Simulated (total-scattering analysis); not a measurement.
# The zinc-blende solid solution (Cd₀.₅₉,Zn₀.₄₁)Se from 200 to 1980 K: peaks of G(r) and thermal motion

512 atoms of the zinc-blende solid solution (Cd₀.₅₉,Zn₀.₄₁)Se were heated step by step at zero pressure. The method: classical molecular dynamics, Stillinger-Weber II-VI potential (Zhou et al., Phys. Rev. B 88, 085309 (2013)). On the left stands the X-ray G(r) at three temperatures, each an average over 5.2 ps, on the right the mean square displacement along one direction.

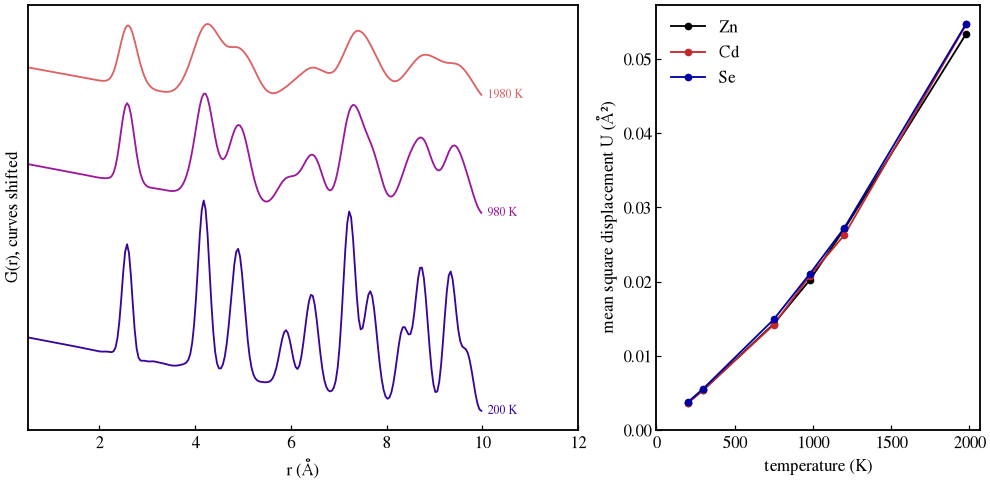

The peaks of G(r) are the distances between atoms; small ripples between them can come from the limited range of Q. Heating makes them wider and lower, since every atom swings further: U of Se grows from 0.0038 Å² at 200 K to 0.055 Å² at 1980 K. Over that range T rises 9.9-fold and U between 14.6-fold (Se) and 15.0-fold (Cd), more than in proportion, since the vibrations aren't quite harmonic. The motion is classical, so U goes to zero with the temperature; real atoms keep their zero-point motion. None of the runs shown melted in its few picoseconds. A small perfect crystal without a surface can be heated well beyond its melting point before it melts.

Values given without a source come from calculations.

Run time: 32 s on 1 thread of Arm Neoverse V2, shared host (LAMMPS, dynamics of 29500 steps in all, Zn13Cd19Se32, 512 atoms).
